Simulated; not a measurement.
# Geometry relaxation of MoTe$_{2}$ (part 1 of 2)

The run: geometry relaxation of MoTe$_{2}$ (P-6m2, 3 atoms in the cell). Method and program: DFT LDA, scalar-relativistic, plane waves, PAW, no spin polarisation.

The structure derives from a Materials Project entry. It belongs to a series of runs on one base structure; here: relaxed at 50 GPa.

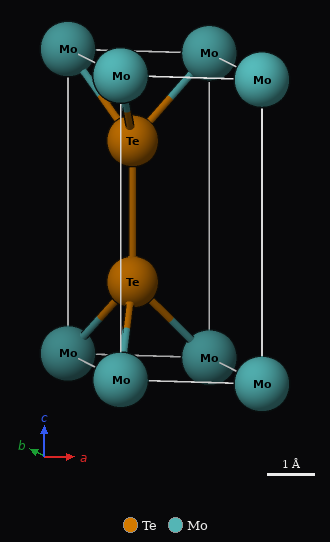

The structure as given in the input (ball-and-stick view of the cell of the calculation, seen slightly off an axis). An atom can appear more than once, as a periodic image. Near neighbours in the periodic cell (some may lie outside the picture): Te has 3 Mo at 2.54 Å and 7 Te at 3.10 to 3.12 Å; Mo has 6 Te at 2.54 Å.

The input:
```yaml
crystal:
  lattice:
    - [3.097014302, 0.0, 0.0]
    - [-1.548507151, 2.6820930615, 0.0]
    - [0.0, 0.0, 6.7340555641]
  atoms:
    - { symbol: Te, position: [0.3333333333, 0.6666666667, 0.731872254] }
    - { symbol: Te, position: [0.3333333333, 0.6666666667, 0.268127746] }
    - { symbol: Mo, position: [0.0, 0.0, 0.0] }
basis:
  ecutwfc: 420
kpoints:
  mp_grid: { grid: [18, 18, 6] }
hamiltonian:
  xc: lda
scf:
  occupations: { method: gaussian, width: 0.1 }
output:
  forces: true
  stress: true
  eigenvalues: true
  write_density: true
  write_potential: true
  elf: true
  volumetric_format: npy
relax:
  adjacent_minimum: "off"
  f_tol: 0.008
  max_steps: 50
  cell: { stress_tol: 0.08, p_target: 50.0 }
```

Hardware: 1 thread of Intel Xeon @ 2.50GHz (Skylake/Cascade Lake), 192 GiB of memory available, shared host.

Launch command:
```bash
dft run input.yaml --threads 1 --pin off --max-ram 2560MiB --backend cpu --events-out ev --progress --plain --runs-dir out
```

What the program printed:
```
Engine: dft, x86_64-unknown-linux-gnu
Pseudopotentials: kind: paw
Pseudopotential: Te, paw, valence charge 16, recommended cutoff 420 eV (normal), Te.paw
Pseudopotential: Mo, paw, valence charge 14, recommended cutoff 420 eV (normal), Mo.paw
Functional definition: SPW92
  exchange = slater_x
  correlation = pw_c
Crystal: 3 atoms, lattice volume = 55.936 Å³
Basis set: ecut = 420 eV, 1103 PW (Γ)
Bands: 28, of which v1, the nominal top of the filled ones, is band 23 counted from 1 (22 counted from 0)
Symmetry: 12 space group operations
Space group: P-6m2 (ITA 187), of the structure as read, at distance tolerance 3.8e-5 Å
k-points: 148 of 1944 (time reversal used)
Non-local potential: Te, projectors of the file, l = 0: 2, l = 1: 2, l = 2: 2, l = 3: 2
Non-local potential: Mo, projectors of the file, l = 0: 3, l = 1: 2, l = 2: 2, l = 3: 1
PAW form: soft (Blöchl's): semilocal exchange-correlation on the pseudo side does not see the compensation charge
PAW frozen core: Te, regenerated for the run's functional, and the local potential with it (the file was generated under x = pbe(κ = 0.804, μ = 0.2195149727645171), c = pbe(β = 0.06672455060314922))
PAW frozen core: Mo, regenerated for the run's functional, and the local potential with it (the file was generated under x = pbe(κ = 0.804, μ = 0.2195149727645171), c = pbe(β = 0.06672455060314922))
PAW one-centre angular grid: Te, 590 points (default); XC on 64 Gauss nodes
PAW one-centre angular grid: Mo, 590 points (default); XC on 64 Gauss nodes
Initial density: superposition of atomic densities (neutral atoms: chi_scale 0, normalization atom), corrected by the library's trained network
Initial wavefunctions: pseudopotential atomic-orbital guess
Functional: x = slater, c = lda
SCF iter   1: F=—  HF=-18495.952848 eV  |F-HF|=—  |Δ(HF+E_count)|=         —  Δρ=1.37e-2  dr2=1.34e-1  ethr=1.77e-3  ⟨swp⟩=5.8  Hψ=17370  notcnv=0
preconditioner: auto → Kerker (q_TF=auto, 2.641 Å⁻¹)  [metal: Δε(μ)=0.018 eV  Ē_g=9.004 eV  σ=0.100 eV  W_gap=0.10  n_scr=22 (ndim 8)  ℏωp=21.1 eV  f_vac=0.000  D(μ)=0.90/eV (n_scr^D=2)]
SCF iter   2: F=—  HF=-18495.930902 eV  |F-HF|=—  |Δ(HF+E_count)|=   2.19e-2  Δρ=8.00e-3  dr2=6.85e-2  ethr=2.91e-4  ⟨swp⟩=1.0  Hψ=5334  notcnv=0
SCF iter   3: F=—  HF=-18495.913278 eV  |F-HF|=—  |Δ(HF+E_count)|=   1.76e-2  Δρ=1.71e-3  dr2=8.01e-3  ethr=1.49e-4  ⟨swp⟩=2.0  Hψ=5219  notcnv=0
SCF iter   4: F=—  HF=-18495.911754 eV  |F-HF|=—  |Δ(HF+E_count)|=   1.52e-3  Δρ=5.79e-4  dr2=4.49e-4  ethr=1.74e-5  ⟨swp⟩=2.0  Hψ=4863  notcnv=0
SCF iter   5: F=—  HF=-18495.911682 eV  |F-HF|=—  |Δ(HF+E_count)|=   7.20e-5  Δρ=1.63e-4  dr2=2.46e-5  ethr=9.77e-7  ⟨swp⟩=2.0  Hψ=5341  notcnv=0
SCF iter   6: F=—  HF=-18495.911679 eV  |F-HF|=—  |Δ(HF+E_count)|=   2.90e-6  Δρ=3.54e-5  dr2=7.92e-7  ethr=5.34e-8  ⟨swp⟩=2.0  Hψ=5462  notcnv=0  defer=4
SCF iter   7: F=-18495.911679 eV  HF=-18495.911679 eV  |F-HF|=1.07e-8  |Δ(HF+E_count)|=   2.27e-7  Δρ=7.40e-6  dr2=2.58e-8  ethr=2.17e-10  ⟨swp⟩=12.9  Hψ=29842  notcnv=0
SCF 1 converged in 7 iterations: F = -18495.911679 eV  dr2 = 2.58e-8
  greatest PAW one-centre occupation: 1.000 electrons in one spin orbital (limit 2), on the Te atom at site 1 (counted from 0), in its partial waves of l = 2
relax step   1: F+E_penalty+E_count = -18495.91167904 eV  Δ(F+E_penalty+E_count) = +0.000e0 eV  max|allowed force component| = 1.405e0 eV/Å  Δτ_max = 0.0000 Å  P = +45.132 GPa  Ω = 55.936 Å³  (7 SCF iters, dr2 threshold 1.00e-7 eV, accepted)
Crystal: 3 atoms, lattice volume = 49.875 Å³
Basis set: ecut = 420 eV, 933 PW (Γ)
Initial density: handed on by an earlier stage of this run
Initial wavefunctions: those handed on with the density
iter 1 solved again at ethr=2.29e-4 eV; its pass at ethr=3.10e-3 eV (dr2=1.05e-1 eV) is discarded
SCF iter   1: F=—  HF=-18493.881181 eV  |F-HF|=—  |Δ(HF+E_count)|=         —  Δρ=1.32e-2  dr2=1.06e-1  ethr=2.29e-4  ⟨swp⟩=1.0  Hψ=22028  notcnv=0
preconditioner: auto → Kerker (q_TF=auto, 2.692 Å⁻¹)  [metal: Δε(μ)=0.018 eV  Ē_g=9.235 eV  σ=0.100 eV  W_gap=0.10  n_scr=22 (ndim 8)  ℏωp=22.3 eV  f_vac=0.000  D(μ)=2.04/eV (n_scr^D=22)]
SCF iter   2: F=—  HF=-18493.866409 eV  |F-HF|=—  |Δ(HF+E_count)|=   1.48e-2  Δρ=7.51e-3  dr2=3.66e-2  ethr=2.29e-4  ⟨swp⟩=1.0  Hψ=4144  notcnv=0
SCF iter   3: F=—  HF=-18493.858584 eV  |F-HF|=—  |Δ(HF+E_count)|=   7.83e-3  Δρ=9.50e-4  dr2=6.50e-4  ethr=7.96e-5  ⟨swp⟩=2.7  Hψ=7458  notcnv=0
SCF iter   4: F=—  HF=-18493.858353 eV  |F-HF|=—  |Δ(HF+E_count)|=   2.31e-4  Δρ=2.00e-4  dr2=2.95e-5  ethr=1.41e-6  ⟨swp⟩=2.2  Hψ=5209  notcnv=0
SCF iter   5: F=—  HF=-18493.858351 eV  |F-HF|=—  |Δ(HF+E_count)|=   2.37e-6  Δρ=5.11e-5  dr2=2.47e-6  ethr=6.42e-8  ⟨swp⟩=2.9  Hψ=7301  notcnv=0
SCF iter   6: F=-18493.858351 eV  HF=-18493.858351 eV  |F-HF|=5.50e-8  |Δ(HF+E_count)|=   3.02e-7  Δρ=1.02e-5  dr2=8.21e-8  ethr=6.52e-10  ⟨swp⟩=10.2  Hψ=28866  notcnv=0
SCF 2 converged in 6 iterations: F = -18493.858351 eV  dr2 = 8.21e-8
relax step   2: F+E_penalty+E_count = -18493.85835059 eV  Δ(F+E_penalty+E_count) = +2.053e0 eV  max|allowed force component| = 2.117e0 eV/Å  Δτ_max = 0.1946 Å  P = +62.495 GPa  Ω = 49.875 Å³  energy of the carried Pulay correction = +2.198e-3 eV  (6 SCF iters, dr2 threshold 3.00e-7 eV, rejected (line search))
Crystal: 3 atoms, lattice volume = 53.598 Å³
Basis set: ecut = 420 eV, 1031 PW (Γ)
iter 1 solved again at ethr=1.51e-4 eV; its pass at ethr=3.10e-3 eV (dr2=6.93e-2 eV) is discarded
SCF iter   1: F=—  HF=-18495.383027 eV  |F-HF|=—  |Δ(HF+E_count)|=         —  Δρ=8.90e-3  dr2=7.02e-2  ethr=1.51e-4  ⟨swp⟩=1.0  Hψ=23233  notcnv=0
preconditioner: auto → Kerker (q_TF=auto, 2.660 Å⁻¹)  [metal: Δε(μ)=0.010 eV  Ē_g=9.021 eV  σ=0.100 eV  W_gap=0.06  n_scr=22 (ndim 8)  ℏωp=21.5 eV  f_vac=0.000  D(μ)=1.93/eV (n_scr^D=10)]
SCF iter   2: F=—  HF=-18495.375291 eV  |F-HF|=—  |Δ(HF+E_count)|=   7.74e-3  Δρ=5.09e-3  dr2=2.47e-2  ethr=1.51e-4  ⟨swp⟩=1.0  Hψ=4144  notcnv=0
SCF iter   3: F=—  HF=-18495.371329 eV  |F-HF|=—  |Δ(HF+E_count)|=   3.96e-3  Δρ=5.75e-4  dr2=3.86e-4  ethr=5.36e-5  ⟨swp⟩=2.2  Hψ=5253  notcnv=0
SCF iter   4: F=—  HF=-18495.371253 eV  |F-HF|=—  |Δ(HF+E_count)|=   7.56e-5  Δρ=1.53e-4  dr2=1.96e-5  ethr=8.39e-7  ⟨swp⟩=2.1  Hψ=5297  notcnv=0
SCF iter   5: F=—  HF=-18495.371248 eV  |F-HF|=—  |Δ(HF+E_count)|=   5.13e-6  Δρ=4.21e-5  dr2=2.86e-6  ethr=4.26e-8  ⟨swp⟩=3.0  Hψ=7656  notcnv=0
SCF iter   6: F=—  HF=-18495.371249 eV  |F-HF|=—  |Δ(HF+E_count)|=   1.57e-6  Δρ=1.08e-5  dr2=2.26e-7  ethr=6.22e-9  ⟨swp⟩=1.8  Hψ=4485  notcnv=0
SCF iter   7: F=—  HF=-18495.371249 eV  |F-HF|=—  |Δ(HF+E_count)|=   5.07e-8  Δρ=3.50e-6  dr2=1.07e-8  ethr=4.92e-10  ⟨swp⟩=2.0  Hψ=5047  notcnv=0
SCF iter   8: F=—  HF=-18495.371249 eV  |F-HF|=—  |Δ(HF+E_count)|=   3.52e-9  Δρ=1.07e-6  dr2=8.81e-10  ethr=2.33e-11  ⟨swp⟩=3.0  Hψ=7573  notcnv=0
SCF iter   9: F=-18495.371249 eV  HF=-18495.371249 eV  |F-HF|=2.18e-11  |Δ(HF+E_count)|=  2.22e-10  Δρ=3.41e-7  dr2=6.87e-11  ethr=1.00e-12  ⟨swp⟩=6.1  Hψ=19583  notcnv=0
SCF 3 converged in 9 iterations: F = -18495.371249 eV  dr2 = 6.87e-11
relax step   3: F+E_penalty+E_count = -18495.37124943 eV  Δ(F+E_penalty+E_count) = +5.404e-1 eV  max|allowed force component| = 1.048e-1 eV/Å  Δτ_max = 0.0789 Å  P = +48.339 GPa  Ω = 53.598 Å³  energy of the carried Pulay correction = +8.191e-4 eV  (9 SCF iters, accepted)
Crystal: 3 atoms, lattice volume = 52.793 Å³
Basis set: ecut = 420 eV, 1007 PW (Γ)
iter 1 solved again at ethr=1.06e-5 eV; its pass at ethr=3.10e-3 eV (dr2=4.90e-3 eV) is discarded
SCF iter   1: F=—  HF=-18495.131532 eV  |F-HF|=—  |Δ(HF+E_count)|=         —  Δρ=1.98e-3  dr2=4.97e-3  ethr=1.06e-5  ⟨swp⟩=1.0  Hψ=22735  notcnv=0
preconditioner: auto → Kerker (q_TF=auto, 2.666 Å⁻¹)  [metal: Δε(μ)=0.014 eV  Ē_g=9.064 eV  σ=0.100 eV  W_gap=0.08  n_scr=22 (ndim 8)  ℏωp=21.7 eV  f_vac=0.000  D(μ)=1.73/eV (n_scr^D=10)]
SCF iter   2: F=—  HF=-18495.131047 eV  |F-HF|=—  |Δ(HF+E_count)|=   4.85e-4  Δρ=1.18e-3  dr2=1.91e-3  ethr=1.06e-5  ⟨swp⟩=1.0  Hψ=4144  notcnv=0
SCF iter   3: F=—  HF=-18495.130720 eV  |F-HF|=—  |Δ(HF+E_count)|=   3.28e-4  Δρ=1.49e-4  dr2=2.35e-5  ethr=4.15e-6  ⟨swp⟩=1.4  Hψ=4223  notcnv=0
SCF iter   4: F=—  HF=-18495.130712 eV  |F-HF|=—  |Δ(HF+E_count)|=   7.41e-6  Δρ=3.76e-5  dr2=6.14e-7  ethr=5.11e-8  ⟨swp⟩=2.0  Hψ=5380  notcnv=0
iter 5 did not close the SCF: its close was put off for the readings that it lacked (scf_convergence_deferred on its scf_iter line)
SCF iter   5: F=-18495.130712 eV  HF=-18495.130712 eV  |F-HF|=1.91e-8  |Δ(HF+E_count)|=   1.35e-7  Δρ=1.03e-5  dr2=6.31e-8  ethr=1.34e-9  ⟨swp⟩=3.0  Hψ=7686  notcnv=0
SCF iter   6: F=-18495.130712 eV  HF=-18495.130712 eV  |F-HF|=4.00e-10  |Δ(HF+E_count)|=   6.14e-9  Δρ=2.49e-6  dr2=3.82e-9  ethr=1.37e-10  ⟨swp⟩=5.4  Hψ=24004  notcnv=0
SCF 4 converged in 6 iterations: F = -18495.130712 eV  dr2 = 3.82e-9
relax step   4: F+E_penalty+E_count = -18495.13071196 eV  Δ(F+E_penalty+E_count) = +2.405e-1 eV  max|allowed force component| = 3.485e-2 eV/Å  Δτ_max = 0.0124 Å  P = +51.021 GPa  Ω = 52.793 Å³  energy of the carried Pulay correction = +1.110e-3 eV  (6 SCF iters, dr2 threshold 3.00e-7 eV, accepted)
Crystal: 3 atoms, lattice volume = 52.987 Å³
iter 1 solved again at ethr=3.55e-6 eV; its pass at ethr=3.10e-3 eV (dr2=1.63e-3 eV) is discarded
SCF iter   1: F=—  HF=-18495.192180 eV  |F-HF|=—  |Δ(HF+E_count)|=         —  Δρ=7.81e-4  dr2=1.53e-3  ethr=3.55e-6  ⟨swp⟩=2.2  Hψ=19882  notcnv=0
preconditioner: auto → Kerker (q_TF=auto, 2.665 Å⁻¹)  [metal: Δε(μ)=0.002 eV  Ē_g=9.037 eV  σ=0.100 eV  W_gap=0.01  n_scr=22 (ndim 8)  ℏωp=21.6 eV  f_vac=0.000  D(μ)=1.70/eV (n_scr^D=4)]
SCF iter   2: F=—  HF=-18495.192075 eV  |F-HF|=—  |Δ(HF+E_count)|=   1.04e-4  Δρ=4.51e-4  dr2=6.26e-4  ethr=3.33e-6  ⟨swp⟩=1.0  Hψ=4144  notcnv=0
SCF iter   3: F=—  HF=-18495.192000 eV  |F-HF|=—  |Δ(HF+E_count)|=   7.56e-5  Δρ=8.26e-5  dr2=2.30e-5  ethr=1.36e-6  ⟨swp⟩=1.7  Hψ=4309  notcnv=0
SCF iter   4: F=—  HF=-18495.191997 eV  |F-HF|=—  |Δ(HF+E_count)|=   2.41e-6  Δρ=3.39e-5  dr2=1.08e-6  ethr=4.99e-8  ⟨swp⟩=2.0  Hψ=4849  notcnv=0
iter 5 did not close the SCF: its close was put off for the readings that it lacked (scf_convergence_deferred on its scf_iter line)
SCF iter   5: F=-18495.191997 eV  HF=-18495.191997 eV  |F-HF|=4.77e-8  |Δ(HF+E_count)|=   3.16e-7  Δρ=1.05e-5  dr2=7.56e-8  ethr=2.35e-9  ⟨swp⟩=2.6  Hψ=6864  notcnv=0
SCF iter   6: F=-18495.191997 eV  HF=-18495.191997 eV  |F-HF|=6.98e-10  |Δ(HF+E_count)|=   2.16e-8  Δρ=2.06e-6  dr2=1.91e-9  ethr=1.64e-10  ⟨swp⟩=5.9  Hψ=25717  notcnv=0
SCF 5 converged in 6 iterations: F = -18495.191997 eV  dr2 = 1.91e-9
  greatest PAW one-centre occupation: 1.000 electrons in one spin orbital (limit 2), on the Te atom at site 0 (counted from 0), in its partial waves of l = 2
relax step   5: F+E_penalty+E_count = -18495.19199704 eV  Δ(F+E_penalty+E_count) = -6.129e-2 eV  max|allowed force component| = 7.300e-2 eV/Å  Δτ_max = 0.0019 Å  P = +49.431 GPa  Ω = 52.987 Å³  energy of the carried Pulay correction = +1.039e-3 eV  (6 SCF iters, dr2 threshold 3.00e-7 eV, accepted)
Crystal: 3 atoms, lattice volume = 52.940 Å³
iter 1 solved again at ethr=5.01e-7 eV; its pass at ethr=3.10e-3 eV (dr2=2.30e-4 eV) is discarded
SCF iter   1: F=—  HF=-18495.177717 eV  |F-HF|=—  |Δ(HF+E_count)|=         —  Δρ=3.25e-4  dr2=2.24e-4  ethr=5.01e-7  ⟨swp⟩=2.4  Hψ=18877  notcnv=0
preconditioner: auto → Kerker (q_TF=auto, 2.665 Å⁻¹)  [metal: Δε(μ)=0.015 eV  Ē_g=9.048 eV  σ=0.100 eV  W_gap=0.08  n_scr=22 (ndim 8)  ℏωp=21.7 eV  f_vac=0.000  D(μ)=1.70/eV (n_scr^D=4)]
SCF iter   2: F=—  HF=-18495.177702 eV  |F-HF|=—  |Δ(HF+E_count)|=   1.55e-5  Δρ=1.90e-4  dr2=9.23e-5  ethr=4.87e-7  ⟨swp⟩=1.0  Hψ=4144  notcnv=0
SCF iter   3: F=—  HF=-18495.177690 eV  |F-HF|=—  |Δ(HF+E_count)|=   1.14e-5  Δρ=2.97e-5  dr2=2.84e-6  ethr=2.01e-7  ⟨swp⟩=1.7  Hψ=4294  notcnv=0
iter 4 did not close the SCF: its close was put off for the readings that it lacked (scf_convergence_deferred on its scf_iter line)
SCF iter   4: F=-18495.177690 eV  HF=-18495.177690 eV  |F-HF|=7.82e-8  |Δ(HF+E_count)|=   5.48e-7  Δρ=1.19e-5  dr2=1.36e-7  ethr=6.18e-9  ⟨swp⟩=2.0  Hψ=4886  notcnv=0
iter 5 did not close the SCF: its close was put off for the readings that it lacked (scf_convergence_deferred on its scf_iter line)
SCF iter   5: F=-18495.177690 eV  HF=-18495.177690 eV  |F-HF|=7.14e-9  |Δ(HF+E_count)|=   3.74e-8  Δρ=3.81e-6  dr2=1.04e-8  ethr=2.96e-10  ⟨swp⟩=2.5  Hψ=6525  notcnv=0
SCF iter   6: F=-18495.177690 eV  HF=-18495.177690 eV  |F-HF|=8.37e-11  |Δ(HF+E_count)|=   2.97e-9  Δρ=8.59e-7  dr2=3.12e-10  ethr=2.26e-11  ⟨swp⟩=5.1  Hψ=23547  notcnv=0
SCF 6 converged in 6 iterations: F = -18495.177690 eV  dr2 = 3.12e-10
relax step   6: F+E_penalty+E_count = -18495.17768973 eV  Δ(F+E_penalty+E_count) = +1.431e-2 eV  max|allowed force component| = 2.630e-3 eV/Å  Δτ_max = 0.0022 Å  P = +49.988 GPa  Ω = 52.940 Å³  energy of the carried Pulay correction = +1.056e-3 eV  (6 SCF iters, dr2 threshold 3.00e-7 eV, accepted)
Initial wavefunctions: pseudopotential atomic-orbital guess (no wavefunctions were taken with the density)
iter 1 solved again at ethr=1.92e-8 eV; its pass at ethr=3.10e-3 eV (dr2=8.85e-6 eV) is discarded
SCF iter   1: F=—  HF=-18495.176642 eV  |F-HF|=—  |Δ(HF+E_count)|=         —  Δρ=8.57e-5  dr2=4.89e-7  ethr=1.92e-8  ⟨swp⟩=4.4  Hψ=30407  notcnv=0
preconditioner: auto → Kerker (q_TF=auto, 2.665 Å⁻¹)  [metal: Δε(μ)=0.015 eV  Ē_g=9.049 eV  σ=0.100 eV  W_gap=0.08  n_scr=22 (ndim 8)  ℏωp=21.7 eV  f_vac=0.000  D(μ)=1.70/eV (n_scr^D=4)]
SCF iter   2: F=—  HF=-18495.176642 eV  |F-HF|=—  |Δ(HF+E_count)|=   5.04e-7  Δρ=4.40e-5  dr2=1.36e-7  ethr=1.06e-9  ⟨swp⟩=2.0  Hψ=6380  notcnv=0
SCF iter   3: F=—  HF=-18495.176642 eV  |F-HF|=—  |Δ(HF+E_count)|=   1.33e-7  Δρ=8.70e-6  dr2=1.10e-8  ethr=2.97e-10  ⟨swp⟩=2.0  Hψ=5649  notcnv=0
SCF iter   4: F=—  HF=-18495.176642 eV  |F-HF|=—  |Δ(HF+E_count)|=   1.06e-9  Δρ=7.80e-7  dr2=2.83e-10  ethr=2.40e-11  ⟨swp⟩=2.1  Hψ=5293  notcnv=0
iter 5 did not close the SCF: its close was put off for the readings that it lacked (scf_convergence_deferred on its scf_iter line)
SCF iter   5: F=-18495.176642 eV  HF=-18495.176642 eV  |F-HF|=7.28e-12  |Δ(HF+E_count)|=  9.09e-11  Δρ=9.75e-8  dr2=1.02e-11  ethr=1.00e-12  ⟨swp⟩=2.7  Hψ=7494  notcnv=0
SCF iter   6: F=-18495.176642 eV  HF=-18495.176642 eV  |F-HF|=3.64e-12  |Δ(HF+E_count)|=  3.64e-12  Δρ=2.54e-8  dr2=9.52e-13  ethr=1.00e-12  ⟨swp⟩=4.0  Hψ=16863  notcnv=0
SCF 7 converged in 6 iterations: F = -18495.176642 eV  dr2 = 9.52e-13
relax step   7: F+E_penalty+E_count = -18495.17664223 eV  Δ(F+E_penalty+E_count) = +1.047e-3 eV  max|allowed force component| = 2.510e-3 eV/Å  Δτ_max = 0.0000 Å  P = +49.990 GPa  Ω = 52.940 Å³  stress off target by 1.68e-2 GPa  SCF on the basis re-selected at this cell (its energy is not comparable with the rows above)  (6 SCF iters)
```

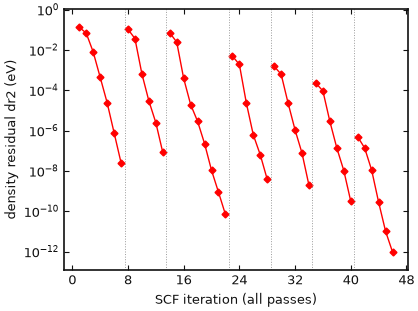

Convergence of the self-consistent field: density residual dr2 against the SCF iteration. The dotted lines part the SCF passes of the relaxation: geometry steps, rejected trials and re-solves on a re-selected basis. The 7 passes take 6 to 9 iterations each, 46 in all.
